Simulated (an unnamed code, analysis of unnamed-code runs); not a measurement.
# V_O (F centre) in SiO2 (P3_121), charge +1, part 2 of 2

One charge state (+1) of a vacancy in SiO2 (P3_121), run in a cell of 72 host atoms with 1 O taken out.

unnamed code; plane-wave PAW DFT, LDA; relaxation and single points of a defect supercell at fixed charge in a uniform background.

So far: The structure; Relaxing the atoms, LDA.

**2. Relaxing the atoms, LDA (continued)**

Level of this step: plane-wave PAW DFT, LDA; relaxation of all atoms of a defect supercell at fixed charge in a uniform background (unnamed code).

The steps of the relaxation:

```csv
step,energy less that of the first step (eV),largest force component (eV/Å)
1,0.0000,4.4580
2,-1.8187,2.7826
3,-3.2183,0.4335
4,-3.2517,0.1850
5,-3.2642,0.0766
6,-3.2710,0.0641
7,-3.2826,0.0709
8,-3.2857,0.0988
9,-3.2871,0.0392
10,-3.2876,0.0101
11,-3.2878,0.0064
```

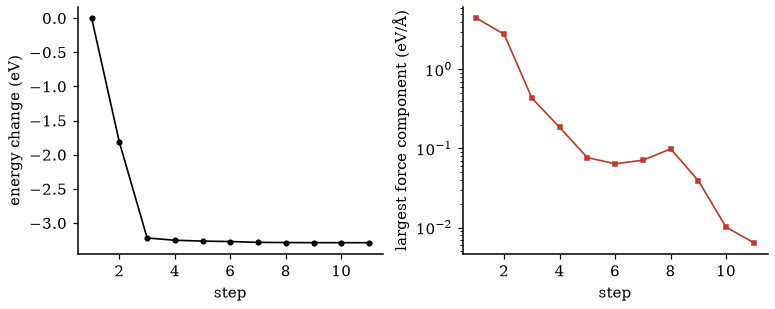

Energy and largest force along the relaxation.

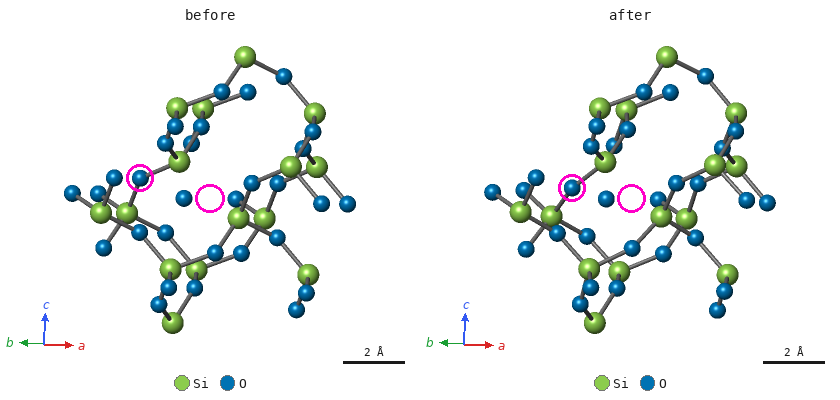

Before and after: the atoms that start within 5 Å of the centre. O30, which moves most, is ringed if it is among them. A ring with no atom in it marks the empty centre. Bonds to atoms that aren't drawn are left out.

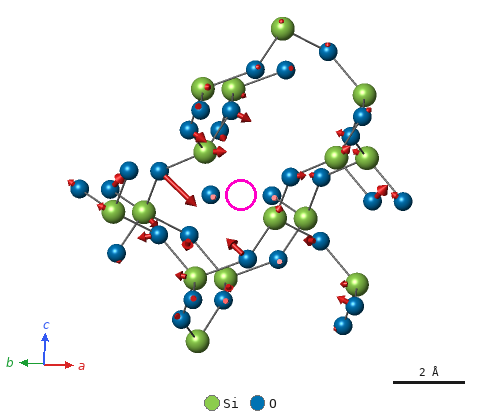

Displacements in the relaxation from the typed sites near the centre, exaggerated, the mean shift taken out; the longest in the cell stands for 0.47 Å. A ring marks the centre wherever it is empty. Bonds to atoms that aren't drawn are left out.

The atoms that moved most (Å, from the sites as typed, ahead of the random displacement, the mean shift of all atoms taken out):

```csv
atom,dx,dy,dz,length
O30,0.275,-0.236,-0.297,0.469
O7,-0.131,0.153,0.156,0.255
O35,0.055,-0.173,0.129,0.223
O17,0.095,-0.118,-0.081,0.172
O31,0.129,-0.071,-0.068,0.162
O23,0.025,0.117,-0.110,0.162
Si27,0.103,-0.113,0.007,0.153
O41,-0.129,0.063,-0.028,0.147
```

The largest force component ends at 0.0064 eV/Å, within the tolerance of 0.01 eV/Å. The energy fell by 3.29 eV, counted from the randomly displaced start.

Neighbours of the ideal centre at the end:

```csv
atom,distance (Å)
Si27,1.518
Si12,1.642
O30,2.197
O7,2.464
O6,2.512
O31,2.541
O17,2.556
O13,2.695
```

**3. Single point**

This run also reports how far each state near the gap is spread, and the spin density at the nuclei.

The input, qp1_M1.point/input.yaml:

```yaml
crystal:
  checkpoint: "../qp1_M1.relax_smeared.run"
  host: checkpoint
total_charge: 1
basis:
  ecutwfc: 420
  xc_grid: 2
hamiltonian:
  xc: lda
kpoints:
  mp_grid: { grid: [1, 1, 1] }
magnetization:
  spin_polarized: true
  initial_magnetization: 1
  spin_locking: { lock_magnetization: hard }
scf:
  occupations: { method: fermi_dirac, width: 0.01 }
  max_iter: 100
output:
  forces: true
  eigenvalues: true
  charged_corrections:
    epsilon: [2.48, 2.48, 2.52]
    static_epsilon: [4.62, 4.62, 4.84]
    defect_position: [0.294377, 0.432302, 0.556176]
  eigenstates: { localisation: true }
  populations: true
  efg: {}
checkpoint:
  write: "../qp1_M1.point.run"
  compress: false
  write_wavefunctions: false
  write_every: 100000
```

Run with:

```console
dft run input.yaml --threads 8 --pin off --max-ram 14131MiB --backend cpu --events-out ev --progress --plain --runs-dir out
```

Numbers of over 12 decimals in the logs are rounded to 6 here.

Log:

```text
[...]
crystal.checkpoint: the structure is that of <dir>, a `relax` run, at its step 11: its result, under lda at a charge of 1 e; 71 atoms read, 0 with a starting moment; no density is read with it (checkpoint.read); crystal.structure_sha256 for this input is
[...]
Crystal: 71 atoms, lattice volume = 881.028 Å³
Basis set: ecut = 420 eV, 17231 PW (Γ), exchange–correlation on 144×144×144 points (8 copies of the dense FFT grid, shifted against one another)
Bands: 260, of which v1, the nominal top of the filled ones, is band 189 counted from 1 (188 counted from 0)
Symmetry: 1 space group operations
[...]
k-points: 1
[...]
Starting moments: Σ|m| = 1 μB on 71 of 71 sites
[...]
SCF iter   1: F=—  HF=-40831.808232 eV  |F-HF|=—  |Δ(HF+E_count)|=         —  Δρ=6.49e-2 (↑6.38e-2 ↓6.49e-2)  dr2=1.32e2  dr2_m=1.50e-1  M=1.000 μB ∫|m|=1.044 μB  β_m=0.30  ethr=3.10e-3  ⟨swp⟩=6.0  Hψ=2315  notcnv=0  defer=45
[...]
SCF iter  11: F=-40790.339731 eV  HF=-40790.339731 eV  |F-HF|=4.58e-9  |Δ(HF+E_count)|=   4.57e-9  Δρ=7.76e-7 (↑7.76e-7 ↓7.27e-7)  dr2=1.66e-8  dr2_m=1.72e-10  M=1.000 μB ∫|m|=1.026 μB  ethr=2.65e-11  ⟨swp⟩=4.0  Hψ=1515  notcnv=0
SCF 1 converged in 11 iterations: F = -40790.339731 eV  dr2 = 1.66e-8
[...]
SCF converged after 11 iterations
[...]
Magnetization: 1.0000 μB (189.0000 up, 188.0000 down)
Absolute magnetization: 1.0293 μB (∫|ρ↑−ρ↓|, with the PAW one-centre terms)
[...]
Per-site moments (μB) at R_I (Å): [(4.049005359853416e-5, 0.662909), (0.000181557, 0.659387), (-4.53052162729581e-6, 0.662272), [... 68 left out ...]
Free energy (F): -40790.339731 eV
[...]
Internal energy: -40790.339731 eV  (E = F + TS)
E sigma→0 (E₀):  -40790.339731 eV
Fermi energy:    3.458793 (↑ 5.518110, ↓ 3.167816) eV
[...]
--- Forces (eV/Å), atoms counted from 1 ---
  atom   1  Si    -0.00178987     0.00041830     0.00136063
  atom   2  Si    -0.00044949    -0.00059443    -0.00046484
  [... 3 atoms left out ...]
  atom   6  O     -0.00065113    -0.00023526     0.00381440
  atom   7  O     -0.00434405     0.00166017    -0.00234315
  [... 4 atoms left out ...]
  atom  12  Si     0.00424085    -0.00124019    -0.00318559
  atom  13  O     -0.00157020     0.00183494    -0.00439770
  [... 3 atoms left out ...]
  atom  17  O      0.00071829    -0.00023932     0.00076928
  [... 4 atoms left out ...]
  atom  22  O     -0.00112925    -0.00220403    -0.00347522
  [... 4 atoms left out ...]
  atom  27  Si    -0.00156109     0.00295930     0.00407243
  [... 1 atom left out ...]
  atom  29  Si    -0.00011113    -0.00153102    -0.00520346
  atom  30  O     -0.00036983     0.00019300     0.00098361
  atom  31  O     -0.00119110    -0.00098145    -0.00064440
  [... 40 atoms left out ...]
  max |Σ_I F_I| component: 1.17e-5 eV/Å
--- PAW observables at the nuclei: V_zz in 10²¹ V/m², potentials from the cell's mean, atoms counted from 1 ---
  [... 10 lines on atoms farther from the defect left out ...]
  atom   6  O  V_zz =    +9.409060   η = 0.3781   by run symmetry: allowed
            electrostatic potential = -618.579085 V   contact ρ = 2122.069750 e/Å³   contact ρ_s (e/Å³): all electrons +0.424835, valence +0.458575
  atom   7  O  V_zz =    +9.050147   η = 0.5083   by run symmetry: allowed
[...]
atom  12  Si V_zz =    +5.973121   η = 0.1001   by run symmetry: allowed
[...]
atom  13  O  V_zz =    +9.221859   η = 0.1854   by run symmetry: allowed
[...]
atom  17  O  V_zz =    +8.599870   η = 0.0883   by run symmetry: allowed
[...]
atom  22  O  V_zz =    +8.514063   η = 0.2669   by run symmetry: allowed
[...]
atom  27  Si V_zz =    +6.241969   η = 0.2010   by run symmetry: allowed
[...]
atom  29  Si V_zz =    +1.990870   η = 0.6863   by run symmetry: allowed
[...]
atom  30  O  V_zz =    +9.460972   η = 0.3439   by run symmetry: allowed
[...]
atom  31  O  V_zz =    +9.191965   η = 0.1274   by run symmetry: allowed
[...]
F Makov-Payne    = n/a  (the rows are of the electrons' constant alone; dft place-levels tells what screens the charge)
[...]
--- Band table (eV) ---
[...]
--- Löwdin populations: 71 sites ---
  site symbol       q [e]    m [muB]
     0     Si      2.2438     0.0005
     1     Si      2.2352     0.0010
  [... 3 atoms left out ...]
     5      O      6.7353     0.0286
     6      O      6.7228     0.0716
  [... 4 atoms left out ...]
    11     Si      2.4612     0.3045
    12      O      6.7304     0.0504
  [... 3 atoms left out ...]
    16      O      6.7199     0.0730
  [... 4 atoms left out ...]
    21      O      6.7645     0.0009
  [... 4 atoms left out ...]
    26     Si      2.4438     0.2596
  [... 1 atom left out ...]
    28     Si      2.2358     0.0037
    29      O      6.7283     0.0512
    30      O      6.7254     0.0390
  [... 40 atoms left out ...]
  spilling = 0.013863 (of n_electrons = 377.000000)
```

Run time: 12 s. Hardware: 8 threads of Arm Neoverse V2, shared host; peak memory 1.5 GiB; 86 s of CPU time.

In the SCF lines HF is the Harris–Foulkes energy and dr2 the Hartree energy of the density residual, in eV; the loop may stop once dr2 is under the threshold and the program's other checks hold. Hψ counts applications of the Hamiltonian.

From eigenstates.tsv, first k-point; energies on the run's zero. The participation number counts the atoms that a state is spread over, of 71; bands count from 0.

```csv
spin,band,energy (eV),occupation,participation,largest share on,share
down,182,2.240,1.00,29.3,O61,0.07
down,183,2.248,1.00,23.0,O48,0.09
down,184,2.346,1.00,22.1,O58,0.10
down,185,2.374,1.00,24.0,O57,0.11
down,186,2.383,1.00,24.9,O52,0.08
down,187,2.404,1.00,26.0,O21,0.08
down,188,3.930,0.00,5.6,Si12,0.29
down,189,8.347,0.00,66.8,O33,0.02
down,190,8.699,0.00,6.2,Si27,0.28
down,191,9.844,0.00,21.8,Si27,0.12
down,192,9.947,0.00,15.6,Si12,0.15
up,183,2.243,1.00,23.4,O48,0.09
up,184,2.344,1.00,23.1,O58,0.09
up,185,2.370,1.00,26.2,O57,0.09
up,186,2.380,1.00,24.2,O39,0.08
up,187,2.402,1.00,26.2,O21,0.08
up,188,2.987,1.00,6.9,Si12,0.25
up,189,8.049,0.00,5.3,Si27,0.30
up,190,8.324,0.00,66.7,Si27,0.02
up,191,9.599,0.00,14.6,Si27,0.16
up,192,9.627,0.00,11.7,Si12,0.19
up,193,10.185,0.00,37.8,Si27,0.08
```

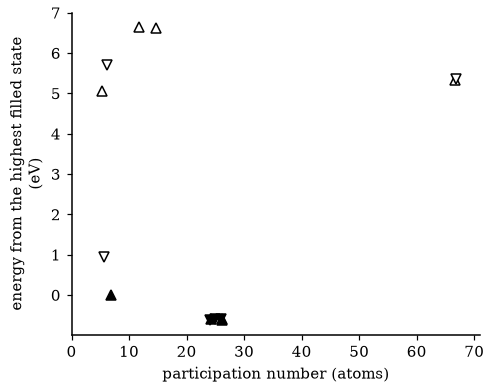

States next to the filling edge at the first k-point: energy against spread. Filled marks are occupied, open marks empty; triangles up and down are the spins.

Under LDA at the zone centre alone, the highest filled state is spin up, spread over 7 of 71 atoms, and the lowest empty one, 0.94 eV above it, is spin down, spread over 6 of 71 atoms.

Löwdin populations of the atoms near the centre, and their excess over far atoms of the same element, which can also hold differences between inequivalent host sites (the log counts sites from 0):

```csv
atom,distance from the centre (Å),electrons,excess
Si27,1.52,2.444,0.201
Si12,1.64,2.461,0.218
O30,2.20,6.728,-0.032
O7,2.46,6.723,-0.037
O6,2.51,6.735,-0.025
O31,2.54,6.725,-0.035
O17,2.56,6.720,-0.040
O13,2.70,6.730,-0.030
```

The largest moments in the atoms' spheres: O17 0.06, O7 0.05, O13 0.04, O30 0.04, Si12 0.03, O31 0.03 μB.

Contact couplings A = (2/3) μ0 ge μB gN μN ρs / (2S h), for each element's most abundant magnetic isotope:

```csv
atom,isotope,distance from the centre (Å),contact spin density (e/Å³),A (MHz)
Si12,29Si,1.64,2.42,-318.1
Si27,29Si,1.52,1.97,-258.8
O13,17O,2.70,0.557,-50.1
O6,17O,2.51,0.425,-38.2
O17,17O,2.56,0.396,-35.6
O30,17O,2.20,0.346,-31.1
O31,17O,2.54,0.343,-30.8
O7,17O,2.46,0.242,-21.7
Si10,29Si,4.23,0.107,-14.0
Si37,29Si,4.11,0.0843,-11.1
```

From the caveats of place-levels on the LDA run of this state at the zone centre alone, each cut to its opening words:

- charge +1 (1 μB): its only k-point is the zone centre, where a defect's energies can be off by tenths of an eV or more
- charge +1 (1 μB): its displacements don't fall off away from the defect: farther atoms stand 0.049 Å off the host's places

**4. Results**

```yaml
charge: +1
total_moment: 1.00 μB, locked in the input
energy_gained_in_the_first_finished_relaxation_of_this_state_as_set_up: 3.29 eV, from the randomly displaced start
largest_displacement_from_the_ideal_sites: 0.47 Å
atoms_nearest_to_the_centre: Si 1.52, Si 1.64, O 2.20, O 2.46, O 2.51, O 2.54, O 2.56 Å
highest_filled_state_at_the_first_k_point: spin up, spread over 7 of 71 atoms
lowest_empty_state_at_the_first_k_point: 0.94 eV above it, spin down, spread over 6 of 71 atoms
largest_contact_hyperfine_coupling: -318 MHz (29Si, Si12)
```

In words: At charge +1 the cell relaxes by 3.29 eV from its start (a figure that depends in part on that start) in its first finished relaxation; after the last one (LDA) atoms stand up to 0.47 Å from the ideal sites; at the first k-point the highest filled state is spread over 7 of 71 atoms and the lowest empty one lies 0.94 eV above it. place-levels (LDA) holds charge +1 at 1 μB, and puts (+2/+1) at 2.73 eV (no change of the lowest state) and (+1/0) at 0.35 eV (no change of the lowest state) above the valence top, with a gap of 5.82 eV. The energy fell by 3.288 eV from the randomly displaced start; against the sites as typed, O30 ends farthest off, by 0.47 Å, once the mean shift is taken out. Against a neutral run at the same places, place-levels reads the difference in charge as narrow (1.12 Å where it is widest against the cell, wide from 1.46 Å); the carrier so read can be that of either run. Keep in mind: sampling at the zone centre alone can move energies of charged and open-shell states by tenths of an eV or more in cells of this size; LDA makes the gap too small and tends to spread out bound carriers.

[Logs are printed without paths, hosts, clocks, repeated set-up lines and the standing remarks that a program may print on its own settings, such as how far it seeks lower states.]

[Hosts, paths, dates, database ids (printed as entryN), source tags and the programs' standing remarks are cut or masked in the printed files.]

[A defect's name tells the site on which it was built; relaxed atoms can leave that site.]

[For some hosts the program warned that the k-mesh of the response run may be too coarse for force constants and the static dielectric constant; such warnings are not shown here.]
